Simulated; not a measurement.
# Single-point calculation of Cu₃Sn

System: Cu₃Sn (Pmmn, 8 atoms in the cell).
Method: DFT, PBE, plane waves, PAW, no spin polarisation.

The structure derives from an entry of the Crystallography Open Database. Figures and captions count atoms from 1; the log counts them from 0 in places.

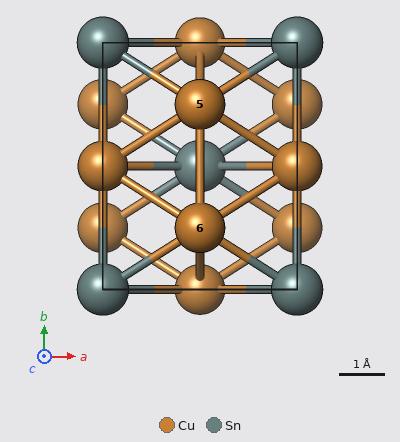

The input geometry (ball-and-stick view of the cell of the calculation, along the c axis; atoms are numbered from 1 in the order of the input).

Input file:
```yaml
crystal:
  lattice:
    - [4.32, 0.0, 0.0]
    - [0.0, 5.49, 0.0]
    - [0.0, 0.0, 4.74]
  atoms:
    - { symbol: Cu, position: [0.5, 0.0, 0.333] }
    - { symbol: Cu, position: [0.0, 0.5, 0.667] }
    - { symbol: Cu, position: [0.0, 0.25, 0.167] }
    - { symbol: Cu, position: [0.0, 0.75, 0.167] }
    - { symbol: Cu, position: [0.5, 0.75, 0.833] }
    - { symbol: Cu, position: [0.5, 0.25, 0.833] }
    - { symbol: Sn, position: [0.0, 0.0, 0.667] }
    - { symbol: Sn, position: [0.5, 0.5, 0.333] }
basis:
  ecutwfc: 420
kpoints:
  mp_grid: { grid: [4, 4, 4] }
hamiltonian:
  xc: pbe
scf:
  occupations: { method: gaussian, width: 0.1 }
output:
  forces: true
  stress: true
  eigenvalues: true
```

Launched with:
```bash
dft run input.yaml --threads 1 --pin off --max-ram 2560MiB --backend cpu --events-out ev --progress --plain --runs-dir out
```

Log:
```
Engine: dft, aarch64-unknown-linux-gnu
Pseudopotentials: kind: paw
Pseudopotential: Cu, paw, valence charge 19, recommended cutoff 420 eV (normal), Cu.paw
Pseudopotential: Sn, paw, valence charge 14, recommended cutoff 420 eV (normal), Sn.paw
Functional definition: PBE
  parameter kappa = 0.804
  parameter beta = 0.06672455060314922
  exchange = pbe_x(kappa = kappa, mu = beta*pi^2/3)
  correlation = pbe_c(beta = beta)
Crystal: 8 atoms, lattice volume = 112.418 Å³
Basis set: ecut = 420 eV, 2199 PW (Γ), exchange–correlation on 60×80×64 points (8 copies of the dense FFT grid, shifted against one another)
Bands: 86, of which v1, the nominal top of the filled ones, is band 71 counted from 1 (70 counted from 0)
Symmetry: 8 space group operations
Space group: Pmmn (ITA 59), of the structure as read, at distance tolerance 4.8e-5 Å
k-points: 27 of 64
Non-local potential: Cu, projectors of the file, l = 0: 3, l = 1: 2, l = 2: 3, l = 3: 1
Non-local potential: Sn, projectors of the file, l = 0: 2, l = 1: 2, l = 2: 2, l = 3: 2
PAW form: soft (Blöchl's): semilocal exchange-correlation on the pseudo side does not see the compensation charge
PAW one-centre angular grid: Cu, 590 points (default); XC on 64 Gauss nodes
PAW one-centre angular grid: Sn, 590 points (default); XC on 64 Gauss nodes
Initial density: superposition of atomic densities (neutral atoms: chi_scale 0, normalization atom), corrected by the library's trained network
Initial wavefunctions: pseudopotential atomic-orbital guess
Functional: x = pbe(κ = 0.804, μ = 0.2195149727645171), c = pbe(β = 0.06672455060314922)
SCF iter   1: F=—  HF=-51799.246208 eV  |F-HF|=—  |Δ(HF+E_count)|=         —  Δρ=2.08e-3  dr2=3.00e-3  ethr=1.77e-3  ⟨swp⟩=5.3  Hψ=8270  notcnv=0  defer=68
preconditioner: auto → Resta (q_TF=auto, 2.837 Å⁻¹)  ε∞=7.6  [insulator: Δε(μ)=0.181 eV  Ē_g=13.197 eV  σ=0.100 eV  W_gap=0.79  n_scr=38 (ndim 8)  ℏωp=34.0 eV  f_vac=0.000  D(μ)=0.76/eV (n_scr^D=0)  ε∞_Penn≈7.6]
SCF iter   2: F=—  HF=-51799.246761 eV  |F-HF|=—  |Δ(HF+E_count)|=   5.53e-4  Δρ=1.17e-3  dr2=9.39e-4  ethr=2.11e-6  ⟨swp⟩=2.3  Hψ=4384  notcnv=0  defer=80
SCF iter   3: F=—  HF=-51799.246859 eV  |F-HF|=—  |Δ(HF+E_count)|=   9.72e-5  Δρ=5.58e-4  dr2=2.58e-4  ethr=6.61e-7  ⟨swp⟩=2.0  Hψ=3099  notcnv=0  defer=26
automatic band count: iteration 3 solves 82 bands in place of 86: the levels show a gap, and the empty bands left out lie too high to hold charge; the band table lists the bands solved (type scf.n_extra_bands for more)
SCF iter   4: F=—  HF=-51799.246804 eV  |F-HF|=—  |Δ(HF+E_count)|=   5.45e-5  Δρ=9.91e-5  dr2=8.36e-6  ethr=1.81e-7  ⟨swp⟩=2.0  Hψ=2973  notcnv=0  defer=26
SCF iter   5: F=—  HF=-51799.246841 eV  |F-HF|=—  |Δ(HF+E_count)|=   3.72e-5  Δρ=2.90e-5  dr2=9.50e-7  ethr=5.89e-9  ⟨swp⟩=2.1  Hψ=3361  notcnv=0  defer=26
SCF iter   6: F=—  HF=-51799.246841 eV  |F-HF|=—  |Δ(HF+E_count)|=   2.15e-7  Δρ=1.38e-5  dr2=1.07e-7  ethr=6.69e-10  ⟨swp⟩=2.0  Hψ=3362  notcnv=0  defer=26
SCF iter   7: F=-51799.246841 eV  HF=-51799.246841 eV  |F-HF|=1.19e-8  |Δ(HF+E_count)|=   2.61e-8  Δρ=3.22e-6  dr2=9.87e-9  ethr=7.04e-11  ⟨swp⟩=8.0  Hψ=9181  notcnv=0
SCF 1 converged in 7 iterations: F = -51799.246841 eV  dr2 = 9.87e-9
  greatest PAW one-centre occupation: 1.000 electrons in one spin orbital (limit 2), on the Cu atom at site 1 (counted from 0), in its partial waves of l = 0
SCF converged after 7 iterations
Free energy (F): -51799.246841 eV
Harris-Foulkes:  -51799.246841 eV  (|F-HF|=1.19e-8)
Internal energy: -51799.243007 eV  (E = F + TS)
E sigma→0 (E₀):  -51799.244924 eV
Entropy (-TS):   -0.003834 eV (-0.479 meV/atom)
Fermi energy:    16.347843 eV
--- Per-component energies (eV) ---
  E_band       = -2256.454070
  E_kinetic    = 2179.513784
  E_local      = -27260.795294  (includes V_loc(G=0)·N_el)
  E_nonlocal   = 2291.932067
  E_hartree    = 12439.295571
  E_xc         = -1301.526460
  E_vxc        = -885.267140  (∫ρ·V_xc dr)
  E_paw        = -18271.933269  (= ΣΔE_a)
  E_vpaw       = -3460.429428  (= ΣTr[D̂ρ^β])
  E_aug_tail   = 0.001747  (compensation charges beyond the density's cutoff)
  E_ewald      = -21875.731153
  E_smearing   = -0.003834  (= −TS)
  E_closure    = 0.000000  (closes the sum)
  Σ components = -51799.246841   (vs F -51799.246841, Δ=0.00e0)
--- Forces (eV/Å), atoms counted from 1 ---
  atom   1  Cu     0.00000000     0.00000000    -0.55220022
  atom   2  Cu     0.00000000     0.00000000     0.55220022
  atom   3  Cu     0.00000000    -0.09240091    -0.32650767
  atom   4  Cu     0.00000000     0.09240091    -0.32650767
  atom   5  Cu     0.00000000    -0.09240091     0.32650767
  atom   6  Cu     0.00000000     0.09240091     0.32650767
  atom   7  Sn     0.00000000     0.00000000     0.21956423
  atom   8  Sn     0.00000000     0.00000000    -0.21956423
  max |Σ_I F_I| component: 1.04e-17 eV/Å
--- Stress (GPa, compression-positive) ---
        3.457307       0.000000       0.000000
        0.000000       5.778386       0.000000
        0.000000       0.000000       3.598565
  P = ⅓ Tr σ = 4.2781 GPa (42.781 kbar)
--- Band table (eV; the first three rows and the last of 27) ---
  k-point 0: bands = ["-96.5459", "-96.5428", "-96.5423", "-96.5405", "-96.5404", "-96.5391", "-53.9677", "-53.9573", "-53.9515", "-53.9501", "-53.9428", "-53.9418", "-53.9374", "-53.9337", "-53.9300", "-53.9289", "-53.9274", "-53.9260", "-53.8962", "-53.8893", "-53.8807", "-53.8743", "-53.8623", "-53.8617", "-5.1844", "-5.1772", "-5.1578", "-5.1576", "-5.1549", "-5.1499", "-5.1441", "-5.1367", "-5.1341", "-5.1278", "4.9336", "8.3352", "10.1871", "11.4107", "11.6790", "11.9094", "11.9880", "12.0452", "12.1103", "12.2170", "12.3891", "12.5353", "12.6627", "12.6810", "12.8704", "12.8915", "12.9632", "13.1297", "13.1889", "13.2965", "13.3471", "13.5349", "13.5352", "13.5909", "13.6320", "13.7330", "13.7548", "13.8019", "13.8488", "13.8805", "13.9168", "14.1174", "14.1466", "14.4643", "14.7116", "15.4588", "17.2322", "18.2465", "18.3996", "18.8837", "19.3246", "19.6759", "20.1732", "20.7685", "21.0567", "21.5673", "21.6965", "23.7891"]
  k-point 1: bands = ["-96.5455", "-96.5428", "-96.5426", "-96.5406", "-96.5402", "-96.5392", "-53.9671", "-53.9573", "-53.9522", "-53.9489", "-53.9427", "-53.9425", "-53.9375", "-53.9375", "-53.9306", "-53.9272", "-53.9252", "-53.9244", "-53.8964", "-53.8905", "-53.8806", "-53.8747", "-53.8623", "-53.8616", "-5.1822", "-5.1769", "-5.1585", "-5.1576", "-5.1505", "-5.1494", "-5.1429", "-5.1386", "-5.1381", "-5.1282", "5.3182", "8.0093", "10.3170", "10.5601", "11.6294", "11.7113", "12.1055", "12.1303", "12.3414", "12.4019", "12.4714", "12.4805", "12.5027", "12.6578", "12.7152", "12.9362", "12.9413", "13.1346", "13.1516", "13.1713", "13.2041", "13.4792", "13.5039", "13.5531", "13.6013", "13.6660", "13.7074", "13.7084", "13.9181", "13.9838", "14.0850", "14.1137", "14.1582", "14.6807", "14.9242", "16.2018", "16.5640", "17.3894", "17.9340", "18.6662", "19.5655", "20.4110", "20.5930", "20.7128", "21.1044", "22.3510", "22.8042", "24.1822"]
  k-point 2: bands = ["-96.5450", "-96.5432", "-96.5428", "-96.5406", "-96.5399", "-96.5395", "-53.9664", "-53.9573", "-53.9531", "-53.9474", "-53.9432", "-53.9424", "-53.9404", "-53.9375", "-53.9311", "-53.9257", "-53.9246", "-53.9227", "-53.8961", "-53.8921", "-53.8805", "-53.8750", "-53.8623", "-53.8615", "-5.1801", "-5.1765", "-5.1592", "-5.1566", "-5.1487", "-5.1454", "-5.1438", "-5.1428", "-5.1398", "-5.1286", "6.0442", "7.1252", "10.0261", "11.3932", "11.4731", "11.5262", "11.6001", "12.1756", "12.2891", "12.3305", "12.4632", "12.4764", "12.6232", "12.6493", "12.8221", "12.9263", "12.9543", "12.9643", "13.1175", "13.1454", "13.2546", "13.4144", "13.4638", "13.5699", "13.5702", "13.6214", "13.6290", "13.6772", "13.9482", "14.0094", "14.0914", "14.1986", "14.5344", "14.6873", "14.9936", "15.6761", "16.6023", "16.7853", "17.4473", "18.4790", "20.2671", "20.8041", "21.3730", "21.6523", "22.2426", "22.7088", "22.9941", "23.5715"]
  k-point 26: bands = ["-96.5425", "-96.5425", "-96.5425", "-96.5425", "-96.5405", "-96.5405", "-53.9584", "-53.9584", "-53.9531", "-53.9531", "-53.9403", "-53.9403", "-53.9371", "-53.9371", "-53.9361", "-53.9361", "-53.9227", "-53.9227", "-53.8920", "-53.8920", "-53.8700", "-53.8700", "-53.8700", "-53.8700", "-5.1646", "-5.1646", "-5.1556", "-5.1556", "-5.1471", "-5.1471", "-5.1441", "-5.1441", "-5.1360", "-5.1360", "7.9167", "7.9167", "10.1287", "10.1287", "10.7094", "10.7094", "11.4398", "11.4398", "12.2800", "12.2800", "12.5877", "12.5877", "12.6683", "12.6683", "12.9001", "12.9001", "12.9752", "12.9752", "13.1877", "13.1877", "13.2533", "13.2533", "13.4504", "13.4504", "13.4799", "13.4799", "13.8185", "13.8185", "13.9358", "13.9358", "13.9643", "13.9643", "14.1001", "14.1001", "14.2315", "14.2315", "14.2730", "14.2730", "21.6758", "21.6758", "21.8622", "21.8622", "22.8509", "22.8509", "23.1819", "23.1819", "25.0948", "25.0948"]
```

Summary:

| quantity | value |
| --- | --- |
| outcome | converged |
| space group (tolerance 0.01 Å) | Pmmn (59) |
| electrons treated | 142 |
| free energy | −51799.2468 eV |
| Fermi energy | 16.348 eV |
| gap on the k-point mesh | none (metallic) |
| pressure | 4.28 GPa |
| largest force (length of the vector) | 0.552 eV/Å |
| hardware | 1 thread of Arm Neoverse V1, 24 GiB of memory available, shared host |
| wall time | 18 s |
| peak memory | 0.49 GiB |

These settings are looser than, or depart from, a standard set-up, so the numbers are not reference values for this system. The k-point mesh is coarse (a preliminary or cheap run), so energies and forces are approximate.
